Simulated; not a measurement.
# The substitutional impurity I_P in BP (F-43m) at charge 0, part 2 of 2

How does the lattice of BP (F-43m) respond to I_P at charge 0, and which states lie at the filling edge? The model is a cell of 54 host atoms with 1 P taken out and 1 I put in.

Plane-wave PAW DFT, r2SCAN; relaxation and single points of a defect supercell.

So far: The starting structure; Relaxation, r2SCAN.

## 3. Levels and charges at this geometry

Level of this step: plane-wave PAW DFT, r2SCAN; single point of a neutral defect supercell on the structure relaxed with r2SCAN; PAW set soft_1.

This run also reports how far each state near the gap is spread.

The input, q0.point/input.yaml:

```yaml
crystal:
  checkpoint: "../q0.relax.run"
  host: checkpoint
basis:
  ecutwfc: 500
  xc_grid: 2
hamiltonian:
  xc: r2scan
  pseudopotentials: { kind: paw, paw: { folder: soft_1 } }
kpoints:
  mp_grid: { grid: [2, 2, 2], shift: [0.5, 0.5, 0.5] }
scf:
  occupations: { method: fixed }
  max_iter: 100
output:
  forces: true
  eigenvalues: true
  charged_corrections:
    epsilon: 9.31
    static_epsilon: 9.42
    defect_position: [0.25, 0.583333, 0.583333]
  eigenstates: { localisation: true }
  populations: true
  band_densities: [{ bands: [v1, v1] }, { bands: [c1, c1] }]
  write_density: true
  write_potential: true
  volumetric_format: npy
checkpoint:
  read: "../q0.relax.run"
  write: "../q0.point.run"
  compress: false
  write_wavefunctions: false
  write_every: 100000
```

Started as:

```console
> dft run input.yaml --threads 4 --pin off --max-ram 7536MiB --backend cpu --events-out ev --progress --plain --runs-dir out
```

Numbers of over 12 decimals in the logs are rounded to 6 here.

The log of the run:

```text
[...]
Warning: at least one further symmetry operation maps every atom of the structure, as the run holds it, onto an atom to within 3.07e-5 (fractional), and is not used: no operation is sought that the atoms, as the run holds them, miss by more than 2.00e-5, [...]
crystal.checkpoint: the structure is that of <dir>, a `relax` run, at its step 7: its result, under r2scan at a charge of 0 e; 54 atoms read, 0 with a starting moment; crystal.structure_sha256 for this input is
[...]
Crystal: 54 atoms, lattice volume = 630.129 Å³
Basis set: ecut = 500 eV, 16049 PW (Γ), exchange–correlation on 144×144×144 points (8 copies of the dense FFT grid, shifted against one another)
Bands: 168, of which v1, the nominal top of the filled ones, is band 114 counted from 1 (113 counted from 0)
Symmetry: 1 space group operations
[...]
k-points: 4 of 8 (time reversal used)
[...]
SCF iter   1: F=—  HF=-31512.273850 eV  |F-HF|=—  |Δ(HF+E_count)|=         —  Δρ=7.88e-7  dr2=3.41e-9  dr2_τ=5.31e-11  ethr=4.74e-12  ⟨swp⟩=3.0  Hψ=1590  notcnv=0
[...]
SCF iter   2: F=-31512.273850 eV  HF=-31512.273850 eV  |F-HF|=5.38e-10  |Δ(HF+E_count)|=   1.11e-9  Δρ=5.03e-7  dr2=1.40e-9  dr2_τ=2.26e-11  ethr=1.50e-12  ⟨swp⟩=8.0  Hψ=3152  notcnv=0
SCF 1 converged in 2 iterations: F = -31512.273850 eV  dr2 = 1.40e-9
[...]
SCF converged after 2 iterations
Free energy (F): -31512.273850 eV
[...]
Internal energy: -31512.273850 eV  (E = F + TS)
E sigma→0 (E₀):  -31512.273850 eV
Fermi energy:    11.043485 eV
[...]
--- Forces (eV/Å), atoms counted from 1 ---
  atom   1  B      0.00028495     0.00003591    -0.00004941
  atom   2  P      0.00079746    -0.00006717     0.00056417
  [... 5 atoms left out ...]
  atom   8  P     -0.00145763    -0.00182222    -0.00036324
  [... 1 atom left out ...]
  atom  10  I     -0.00257892    -0.00151769     0.00232243
  [... 1 atom left out ...]
  atom  12  P      0.00036575     0.00021049    -0.00119340
  [... 3 atoms left out ...]
  atom  16  P      0.00106361    -0.00062717     0.00076638
  atom  17  B      0.00332966    -0.00112559    -0.00046081
  [... 10 atoms left out ...]
  atom  28  P     -0.00015660     0.00068315     0.00017168
  atom  29  B     -0.00007335     0.00267357     0.00054606
  [... 3 atoms left out ...]
  atom  33  B      0.00363238     0.00341992    -0.00229241
  [... 1 atom left out ...]
  atom  35  B     -0.00100062    -0.00083880    -0.00088592
  [... 10 atoms left out ...]
  atom  46  P      0.00059068    -0.00004648    -0.00096733
  [... 8 atoms left out ...]
  max |Σ_I F_I| component: 1.55e-3 eV/Å
--- Band table (eV) ---
[...]
[... further k-points left out ...]
--- Löwdin populations: 54 sites ---
  site symbol       q [e]
     0      B      3.6435
     1      P      4.3027
  [... 5 atoms left out ...]
     7      P      4.3031
  [... 1 atom left out ...]
     9      I     15.7242
  [... 1 atom left out ...]
    11      P      4.2949
  [... 3 atoms left out ...]
    15      P      4.2949
    16      B      3.6690
  [... 10 atoms left out ...]
    27      P      4.2949
    28      B      3.6690
  [... 3 atoms left out ...]
    32      B      3.6689
  [... 1 atom left out ...]
    34      B      3.6408
  [... 10 atoms left out ...]
    45      P      4.3031
  [... 8 atoms left out ...]
  spilling = 0.009094 (of n_electrons = 228.000000)
--- Band densities, each state counted as filled ---
  window                                       electrons  max residual (eV)  cut levels
  bands: [v1, v1]                               2.000000             3.2e-9           0
  bands: [c1, c1]                               2.000000             1.3e-5           1
```

Run time: 32 s. Hardware: 4 threads of Arm Neoverse V1, shared host; peak memory 2.7 GiB.

States next to the filling edge at the first k-point, on the run's own zero (eigenstates.tsv). The participation number counts the atoms that a state is spread over, of 54; bands count from 0.

| spin | band | energy (eV) | occupation | participation | largest share on | share |
| --- | --- | --- | --- | --- | --- | --- |
| both | 108 | 8.353 | 2.00 | 52.9 | B41 | 0.02 |
| both | 109 | 8.353 | 2.00 | 52.9 | B19 | 0.02 |
| both | 110 | 8.542 | 2.00 | 51.9 | B9 | 0.03 |
| both | 111 | 9.289 | 2.00 | 52.8 | B9 | 0.02 |
| both | 112 | 9.289 | 2.00 | 52.8 | B9 | 0.02 |
| both | 113 | 10.847 | 2.00 | 21.6 | I10 | 0.10 |
| both | 114 | 11.235 | 0.00 | 39.5 | I10 | 0.07 |
| both | 115 | 11.235 | 0.00 | 39.5 | I10 | 0.07 |
| both | 116 | 11.409 | 0.00 | 37.3 | B35 | 0.08 |
| both | 117 | 11.614 | 0.00 | 46.7 | B33 | 0.05 |
| both | 118 | 11.614 | 0.00 | 46.7 | B17 | 0.04 |

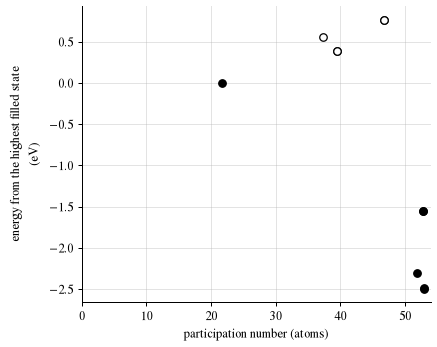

States next to the filling edge at the first k-point: energy against spread. Filled marks are occupied, open marks empty.

Under r2SCAN at the first k-point of a 2×2×2 shifted mesh, the highest filled state is spread over 22 of 54 atoms, and the lowest empty one, 0.39 eV above it, is spread over 39 of 54 atoms.

Valence electrons by atom (Löwdin), nearest atoms first, with the excess over far atoms of the same element, which can also hold differences between inequivalent host sites (the log counts sites from 0):

| atom | distance from the centre (Å) | electrons | excess |
| --- | --- | --- | --- |
| I10 | 0.08 | 15.724 | - |
| B35 | 2.16 | 3.641 | -0.005 |
| B33 | 2.28 | 3.669 | 0.023 |
| B17 | 2.28 | 3.669 | 0.023 |
| B29 | 2.28 | 3.669 | 0.023 |
| P16 | 3.23 | 4.295 | -0.004 |
| P28 | 3.23 | 4.295 | -0.004 |
| P12 | 3.23 | 4.295 | -0.004 |

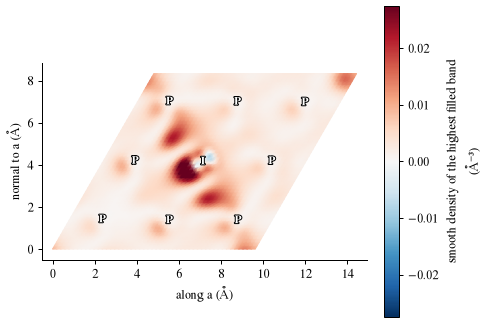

Smooth density of the highest filled band in the ac plane at fractional y = 0.583, through the centre, with atoms of P and I within 0.45 Å of it.

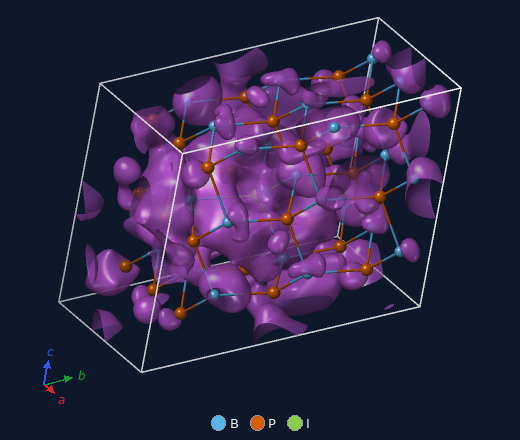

Surfaces of smooth density of the highest filled band = ±0.0042 Å⁻³, which hold about 50 % of the integral of its size. The two colours are the two signs.

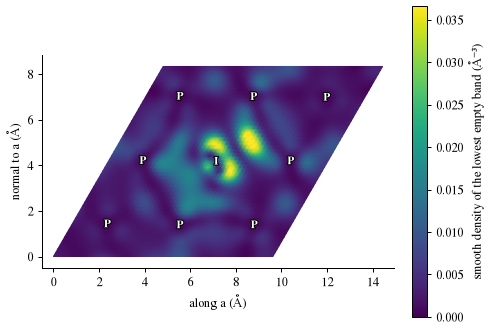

Smooth density of the lowest empty band in the ac plane at fractional y = 0.583, through the centre, with atoms of P and I within 0.45 Å of it.

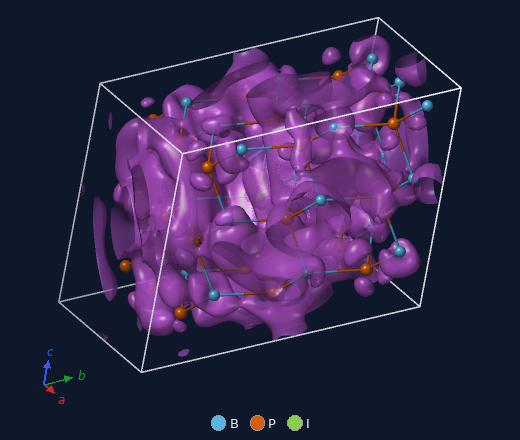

Surface of smooth density of the lowest empty band = 0.0026 Å⁻³, which holds about 70 % of the integral of its size.

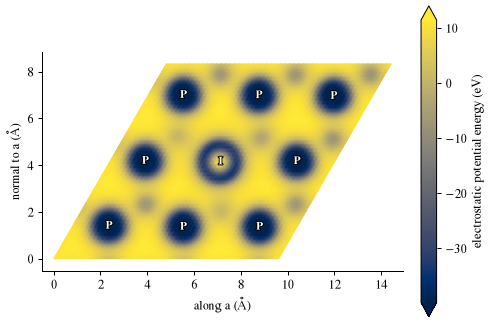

Electrostatic potential energy in the ac plane at fractional y = 0.583, through the centre, with atoms of P and I within 0.45 Å of it. With pseudopotentials it is smooth inside the atoms' cores, unlike the true potential.

## 4. Results

* charge: 0
* total moment: none, the run has no spin polarisation
* energy gained in the first finished relaxation of this state as set up: 3.44 eV, from the randomly displaced start
* largest displacement from the ideal sites: 0.32 Å
* neighbours of I10: B 2.24, B 2.26, B 2.26, B 2.26, P 3.19, P 3.19, P 3.19 Å
* move of I10 off its site: 0.08 Å
* highest filled state at the first k-point: spread over 22 of 54 atoms
* lowest empty state at the first k-point: 0.39 eV above it, spread over 39 of 54 atoms

In words: At charge 0 the cell relaxes by 3.44 eV from its start (a figure that depends in part on that start) in its first finished relaxation; after the last one (r2SCAN) atoms stand up to 0.32 Å from the ideal sites; at the first k-point the highest filled state is spread over 22 of 54 atoms and the lowest empty one lies 0.39 eV above it. place-levels (r2SCAN) holds charge 0 at 0 μB (lowest) and 2 μB (0.38 eV over the lowest), and puts (+1/0) at 1.16 eV and (0/−1) at 1.65 eV (with band filling) above the valence top, with a gap of 1.41 eV. The energy fell by 3.435 eV from the randomly displaced start; against the sites as typed, B33 ends farthest off, by 0.32 Å, once the mean shift is taken out. Limits: r2SCAN makes the gap too small and tends to spread out bound carriers; spin–orbit coupling, which can matter with heavy atoms, is left out.

[Logs are printed without paths, hosts, clocks, repeated set-up lines and the standing remarks that a program may print on its own settings, such as how far it seeks lower states.]

[Hosts, paths, dates, database ids (printed as entryN), source tags and the programs' standing remarks are cut or masked in the printed files.]

[A defect's name tells the site on which it was built; relaxed atoms can leave that site.]

[For some hosts the program warned that the k-mesh of the response run may be too coarse for force constants and the static dielectric constant; such warnings are not shown here.]
